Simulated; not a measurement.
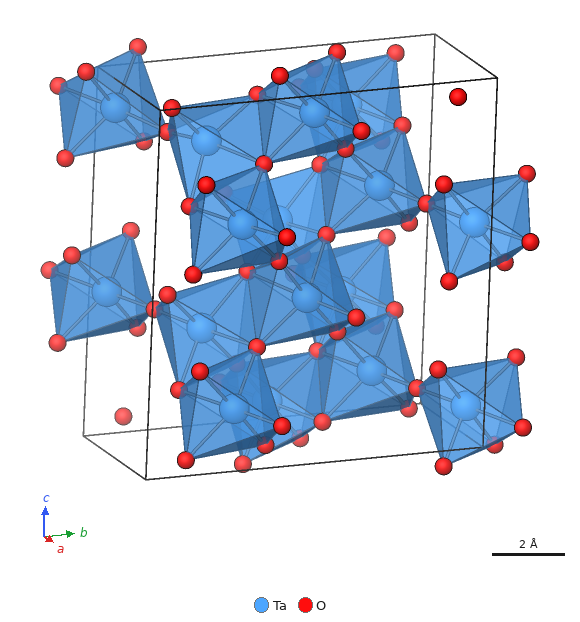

The input geometry (polyhedral view of the cell of the calculation, seen slightly off an axis; polyhedra are completed across the faces of the cell). An atom can appear more than once, as a periodic image.

Single-point calculation of Ta16O39 (part 1 of 2)

The run: single-point calculation of Ta16O39 (defect cell, 55 atoms in the cell). Method and program: DFT PBE, scalar-relativistic, plane waves, PAW, spin-polarised.

The structure derives from a Materials Project entry.

Log:
```
Warning: checkpoint.read: spin seed differs: saved 195b63851c7e…, current 3837859d049a…; the loaded state replaces the seed-built initial guess (but the starting_ns of a DFT+U solve that opens without the state's occupation matrices), so the run may converge into the producing seed's basin, or, where the symmetry group that follows from this deck's starting moments and starting_ns does not hold the saved magnetisation, lose that magnetisation at its first build. Where atoms have moved since the state was saved, this difference can also decide whether moments are moved with them. A self-consistent run of this deck without the state starts from its starting moments and, under a DFT+U term, its starting_ns
scf.n_extra_bands = 20 over 221 filled bands (N_el = 442.0): the run solves 241 bands
Engine: dft, aarch64-unknown-linux-gnu
Pseudopotentials: kind: paw
Pseudopotential: Ta, paw, valence charge 13, recommended cutoff 420 eV (normal), Ta.paw
Pseudopotential: O, paw, valence charge 6, recommended cutoff 420 eV (normal), O.paw
Functional definition: PBE
  parameter kappa = 0.804
  parameter beta = 0.06672455060314922
  exchange = pbe_x(kappa = kappa, mu = beta*pi^2/3)
  correlation = pbe_c(beta = beta)
Crystal: 55 atoms, lattice volume = 775.028 Å³
Basis set: ecut = 420 eV, 15167 PW (Γ), exchange–correlation on 108×128×150 points (8 copies of the dense FFT grid, shifted against one another)
Bands: 241, of which v1, the nominal top of the filled ones, is band 221 counted from 1 (220 counted from 0)
Symmetry: 1 space group operations
Space group: P1 (ITA 1), of the structure as read, at distance tolerance 9.2e-5 Å
k-points: 2
Non-local potential: Ta, projectors of the file, l = 0: 3, l = 1: 2, l = 2: 2, l = 3: 1
Non-local potential: O, projectors of the file, l = 0: 2, l = 1: 2, l = 2: 1
PAW form: soft (Blöchl's): semilocal exchange-correlation on the pseudo side does not see the compensation charge
PAW one-centre angular grid: Ta, 590 points (default); XC on 64 Gauss nodes
PAW one-centre angular grid: O, 110 points (default); XC on 64 Gauss nodes
Initial density: read from a saved state, or passed on in memory by an earlier SCF of this step, an earlier step, the calling program or the single point that the run made first
Stability of the state it starts from, as read at its close in the collinear treatment: not read negative (Ritz values of 1 − χ₀K, real part plus size of imaginary part, from 0.99 to 1.0, by its mixing steps under no symmetry); its run was given moments
Initial wavefunctions: pseudopotential atomic-orbital guess
Functional: x = pbe(κ = 0.804, μ = 0.2195149727645171), c = pbe(β = 0.06672455060314922)
iter 1 solved again at ethr=2.94e-8 eV; its pass at ethr=3.10e-3 eV (dr2=1.30e-4 eV) is discarded
SCF iter   1: F=—  HF=-181103.270223 eV  |F-HF|=—  |Δ(HF+E_count)|=         —  Δρ=6.92e-7 (↑6.92e-7 ↓6.78e-7)  dr2=1.95e-8  dr2_m=6.03e-11  M=0.000 μB ∫|m|=0.000 μB  β_m=0.30  ethr=2.94e-8  ⟨swp⟩=4.5  Hψ=7206  notcnv=0
preconditioner: auto → Resta (q_TF=auto, 2.485 Å⁻¹)  ε∞=6.4  [insulator: Δε(μ)=0.116 eV  Ē_g=10.216 eV  σ=0.050 eV  W_gap=0.90  n_scr=198 (ndim 8)  ℏωp=23.6 eV  f_vac=0.163  D(μ)=7.30/eV (n_scr^D=28)  ε∞_Penn≈6.4]
spin=Collinear: Resta preconditioning applied to the charge; magnetization (m = ρ↑ − ρ↓) channel mixes plain (no charge-response kernel on spin).
SCF iter   2: F=—  HF=-181103.271671 eV  |F-HF|=—  |Δ(HF+E_count)|=   1.45e-3  Δρ=3.55e-7 (↑3.55e-7 ↓3.50e-7)  dr2=6.62e-9  dr2_m=5.02e-11  M=0.000 μB ∫|m|=0.000 μB  β_m=0.42  ethr=4.41e-12  ⟨swp⟩=9.5  Hψ=3714  notcnv=0
SCF iter   3: F=-181103.271671 eV  HF=-181103.271671 eV  |F-HF|=3.23e-9  |Δ(HF+E_count)|=   4.02e-9  Δρ=2.23e-7 (↑2.23e-7 ↓2.15e-7)  dr2=2.79e-9  dr2_m=3.39e-11  M=0.000 μB ∫|m|=0.000 μB  ethr=1.50e-12  ⟨swp⟩=1.0  Hψ=2384  notcnv=0
SCF 1 converged in 3 iterations: F = -181103.271671 eV  dr2 = 2.79e-9
  greatest PAW one-centre occupation: 1.000 electrons in one spin orbital (limit 2), on the Ta atom at site 0 (counted from 0), in its partial waves of l = 0
NSCF: frozen V_eff on 2 k-points
SCF converged after 3 iterations
Stability not told: four more passes, on both sides of the state, did not bear out a value that the check read (what they give back stands 3.1e-2 off what the trial steps together say and has a step dependence of 8.3e-5, where 3.1e-2 is allowed for the two together; they point to 2.9e-1, and to 2.6e-1 with those two taken off, where more than the noise floor of 3.7e-5 is asked); the value that it reports is 3.1e-1: no lower mode is shown, and none is ruled out
Magnetization: 0.0000 μB (221.0000 up, 221.0000 down)
Absolute magnetization: 0.0001 μB (∫|ρ↑−ρ↓|, with the PAW one-centre terms)
Spin contamination: 0.0000 ħ² per cell (⟨S²⟩ above its minimum at these occupations)
Per-site moments (μB) at R_I (Å): [(1.3921582161765223e-6, 0.7330377678798143), (-7.447056087534702e-7, 0.7882966730934695), (1.2532396850590608e-6, 0.73285536017468), (-5.500338528361719e-7, 0.7880729748581583), (4.069040632032143e-6, 0.7691523223607648), (-5.178241144373083e-7, 0.7869871785995487), (4.185211670421563e-6, 0.7701904436019387), (-6.887368635902219e-7, 0.7870464663057407), (1.7918124959677507e-6, 0.794526000900328), (-6.64280459430997e-7, 0.780981179078747), (1.4023206243366278e-6, 0.7911041004081993), (-7.62256115595448e-7, 0.7809870571829969), (3.0474975687892777e-6, 0.7848701630659606), (-7.465130933953742e-7, 0.7830163288862472), (3.438124387734958e-6, 0.7884992403719154), (-6.483755418372131e-7, 0.7835459109145734), (2.768907028461741e-7, 0.7988852844615423), (-6.542782222633627e-7, 0.73285536017468), (1.6149739130657746e-7, 0.7945155845779073), (-1.2799754566131432e-6, 0.7691523223607648), (1.95166141711635e-7, 0.7996780673674485), (-7.009648877165223e-7, 0.7330377678798143), (3.036788766580817e-7, 0.7939093714562612), (-1.1821565439408055e-7, 0.7911041004081993), (2.7273913851953374e-7, 0.794573862550299), (-5.497411659322595e-7, 0.7926545451052207), (2.7029898689141356e-7, 0.794743106651103), (-1.1163887462464462e-6, 0.794608205980979), (2.1385656038237823e-7, 0.7971960357415048), (-7.826253790841233e-7, 0.794526000900328), (2.0936012660720303e-7, 0.794346775249115), (5.705692518817311e-9, 0.8069964588209505), (-2.578830947469612e-7, 0.8185468247808066), (2.742732138646905e-8, 0.8086125444895907), (-5.477153105632568e-8, 0.8111786944862763), (-1.3896837061997298e-7, 0.8133350141457645), (-9.347906316454759e-8, 0.8103677508610003), (-1.5798458515535055e-7, 0.8133593333141249), (-3.19196347196874e-7, 0.8191415672315276), (1.1126953679712318e-8, 0.8176708449336353), (-1.1157513480131552e-7, 0.8313953726373264), (8.767081812812389e-10, 0.8134371608838891), (-8.407443361570755e-8, 0.8351104816134429), (-8.19697272738198e-8, 0.8114540795565474), (-2.1915978068246917e-7, 0.8208845841011216), (-5.5927738142275885e-8, 0.819622688720788), (-1.8456800620634004e-7, 0.818192918122019), (-2.9279806285032747e-7, 0.7831026747226643), (1.889850723693813e-7, 0.780981179078747), (-1.6622904188215608e-7, 0.7837661202916064), (1.8002533706479988e-7, 0.7809870571829969), (-9.405096576812746e-7, 0.7838310636524713), (1.8759649819216124e-7, 0.7830163288862472), (-1.0290294485793162e-6, 0.7836274622436219), (1.9681948287967157e-7, 0.7835459109145734)]
Free energy (F): -181103.271671 eV
Harris-Foulkes:  -181103.271671 eV  (|F-HF|=3.23e-9)
Internal energy: -181103.262542 eV  (E = F + TS)
E sigma→0 (E₀):  -181103.267107 eV
Entropy (-TS):   -0.009128 eV (-0.166 meV/atom)
Fermi energy:    9.817184 eV
--- Per-component energies (eV) ---
  E_band       = -4374.656607
  E_kinetic    = 12646.014270
  E_local      = -35189.560705  (includes V_loc(G=0)·N_el)
  E_nonlocal   = 2106.237573
  E_hartree    = 13089.946253
  E_xc         = -6350.059052
  E_vxc        = -6903.962450  (∫ρ·V_xc dr)
  E_paw        = -140522.735663  (= ΣΔE_a)
  E_vpaw       = -3213.375694  (= ΣTr[D̂ρ^β])
  E_aug_tail   = 0.097355  (compensation charges beyond the density's cutoff)
  E_ewald      = -26883.202573
  E_smearing   = -0.009128  (= −TS)
  E_closure    = 0.000000  (closes the sum)
  Σ components = -181103.271671   (vs F -181103.271671, Δ=0.00e0)
--- Forces (eV/Å), atoms counted from 1 ---
  atom   1  Ta    -0.01063523    -0.01416773    -0.00716633
  atom   2  Ta     0.00929251    -0.01435925    -0.00239521
  atom   3  Ta    -0.00168900     0.00910398    -0.01031393
  atom   4  Ta    -0.00697087     0.00373900    -0.00836153
  atom   5  Ta    -0.00688584    -0.01006915    -0.01743572
  atom   6  Ta     0.01960104    -0.00417623    -0.02067054
  atom   7  Ta    -0.01016950    -0.00036531    -0.01840128
  atom   8  Ta    -0.00720128     0.01331804    -0.00694402
  atom   9  Ta     0.00065784    -0.01188390     0.01606639
  atom  10  Ta     0.00876093     0.02441414     0.00994108
  atom  11  Ta    -0.01552250     0.02988588     0.00196338
  atom  12  Ta     0.00667396    -0.02324294     0.00684733
  atom  13  Ta    -0.01640057    -0.00900145     0.00657300
  atom  14  Ta    -0.00233367     0.00891978     0.01132278
  atom  15  Ta     0.00535874     0.00174643     0.01562757
  atom  16  Ta     0.00128198    -0.00259466     0.00914774
  atom  17  O     -0.00576841    -0.00722354     0.00308190
  atom  18  O      0.00057322    -0.01962396     0.00193832
  atom  19  O     -0.00064572     0.01189323     0.00095604
  atom  20  O     -0.00646198     0.01290838     0.01333853
  atom  21  O     -0.00481141     0.00211717     0.00294063
  atom  22  O      0.01035767     0.02086806     0.00034995
  atom  23  O      0.00260127    -0.00244843    -0.00858433
  atom  24  O      0.01349491    -0.01024683    -0.00510610
  atom  25  O      0.00537332     0.00083913    -0.00392043
  atom  26  O     -0.00307532     0.00438861    -0.00603715
  atom  27  O     -0.00302846     0.00552265    -0.00190479
  atom  28  O      0.00907130    -0.00001282    -0.00843869
  atom  29  O      0.00052336    -0.00150238    -0.00242677
  atom  30  O     -0.00919078    -0.01295947     0.00186000
  atom  31  O     -0.00519572    -0.00918958    -0.00178340
  atom  32  O      0.00867529    -0.01248477    -0.00318325
  atom  33  O      0.00224393    -0.00048656     0.00347410
  atom  34  O      0.01481464     0.00690338    -0.00033306
  atom  35  O     -0.00887762    -0.00049143     0.00081138
  atom  36  O      0.00036142     0.00290671     0.00397812
  atom  37  O     -0.00534744     0.00477410     0.00278256
  atom  38  O     -0.00426313     0.00170286    -0.00304159
  atom  39  O      0.01147887    -0.00385703     0.00278890
  atom  40  O     -0.00737236     0.01023324    -0.00118985
  atom  41  O      0.00929565    -0.00327400    -0.00037916
  atom  42  O      0.00946748    -0.00523559    -0.00322149
  atom  43  O      0.00297944     0.00492779     0.00140466
  atom  44  O     -0.00761117     0.00452734    -0.00358280
  atom  45  O      0.00409005     0.00561608    -0.00604520
  atom  46  O     -0.00949623    -0.00948439    -0.00415243
  atom  47  O     -0.00256292    -0.00418803    -0.00451230
  atom  48  O     -0.00456222    -0.00049894     0.01010351
  atom  49  O     -0.00118296     0.00545712    -0.00044190
  atom  50  O      0.00459962     0.00053328     0.02139327
  atom  51  O      0.00075021    -0.00438955     0.00200161
  atom  52  O      0.00453574     0.00524300     0.00316282
  atom  53  O      0.00068177     0.00426082     0.00786753
  atom  54  O     -0.00411873    -0.00248571     0.00009957
  atom  55  O      0.00378264    -0.00680592    -0.00182607
  max |Σ_I F_I| component: 2.34e-5 eV/Å
--- Band table (eV) ---
  k-point 0 ↑: bands = ["-60.7989", "-60.7839", "-60.5777", "-60.5748", "-60.5233", "-60.5165", "-60.5060", "-60.4959", "-60.4957", "-60.4938", "-60.4919", "-60.4860", "-60.4795", "-60.4722", "-60.4720", "-60.4669", "-27.6697", "-27.6549", "-27.4697", "-27.4494", "-27.4368", "-27.4206", "-27.3093", "-27.3072", "-27.3038", "-27.2930", "-27.2723", "-27.2588", "-27.2467", "-27.2366", "-27.2224", "-27.2143", "-27.1948", "-27.1898", "-27.1777", "-27.1608", "-27.1578", "-27.1350", "-27.1330", "-27.1274",
      "-27.1251", "-27.1227", "-27.1147", "-27.1112", "-27.0907", "-27.0897", "-27.0844", "-27.0786", "-27.0763", "-27.0729", "-27.0667", "-27.0604", "-27.0525", "-27.0168", "-27.0089", "-27.0022", "-26.9638", "-26.9582", "-26.9522", "-26.9386", "-26.9369", "-26.9005", "-26.8910", "-26.8732", "-11.4004", "-11.1180", "-10.8895", "-10.8818", "-10.7158", "-10.7096", "-10.6539", "-10.5826", "-10.5699", "-10.3499", "-10.3152", "-10.2920", "-10.2650", "-10.2544", "-10.2100", "-10.2065",
      "-10.0379", "-10.0271", "-9.9856", "-9.9664", "-9.9151", "-9.8871", "-9.8531", "-9.8251", "-9.8179", "-9.8025", "-9.7875", "-9.6733", "-9.6539", "-9.4973", "-9.2425", "-9.2160", "-9.1950", "-9.1880", "-9.1506", "-9.1462", "-8.4522", "-8.3779", "-8.3455", "1.0677", "1.0812", "1.0906", "1.1430", "1.1477", "1.2192", "1.2284", "1.2914", "1.3767", "1.4285", "1.5237", "1.5459", "1.5563", "1.5785", "1.5883", "1.9110", "1.9552",
      "2.0151", "2.0512", "2.0633", "2.0657", "2.0873", "2.1130", "2.1382", "2.1785", "2.2600", "2.5294", "2.5783", "2.6559", "2.6882", "2.7210", "2.8817", "2.8969", "3.0289", "3.0494", "3.0800", "3.1560", "3.2077", "3.2213", "3.2400", "3.3140", "3.3492", "3.4218", "3.4523", "3.4851", "3.4916", "3.5437", "3.5541", "3.5885", "3.6082", "3.6271", "3.6716", "3.6867", "3.7461", "3.8008", "3.8119", "3.8995",
      "3.9113", "3.9234", "3.9541", "3.9621", "3.9928", "4.0504", "4.0758", "4.1492", "4.1942", "4.2987", "4.3290", "4.3742", "4.3946", "4.4224", "4.4764", "4.5933", "4.6281", "4.6463", "4.6574", "4.6655", "4.8116", "4.8580", "4.8686", "4.9402", "4.9532", "5.0567", "5.0866", "5.1423", "5.1810", "5.1838", "5.1911", "5.2889", "5.3340", "5.3498", "5.4609", "5.5692", "5.6373", "5.6724", "5.8710", "5.9139",
      "5.9731", "5.9871", "6.0722", "6.1403", "6.1748", "6.2111", "6.2504", "6.3155", "6.3291", "6.3432", "6.3484", "6.3647", "6.3996", "6.4405", "6.4567", "6.5596", "6.5721", "6.6407", "6.7396", "6.9739", "9.4773", "9.7626", "9.8895", "10.0463", "10.2964", "10.3541", "10.3554", "10.4046", "10.4667", "10.4746", "10.6310", "10.8151", "10.8910", "10.9948", "11.2159", "11.2930", "11.3509", "11.4048", "11.4967", "11.5475",
      "11.6352"]
```

The run behind this (55 atoms in its input, 3 SCF iterations) took 1.8 min of wall time on 8 threads of Arm Neoverse V1, with a peak memory of 4.4 GiB. The command was `dft run input.yaml --threads 8 --pin off --max-ram 16384MiB --backend cpu --events-out ev --progress --plain --runs-dir out`. The host was shared, so the time is rough. The program was a development build.
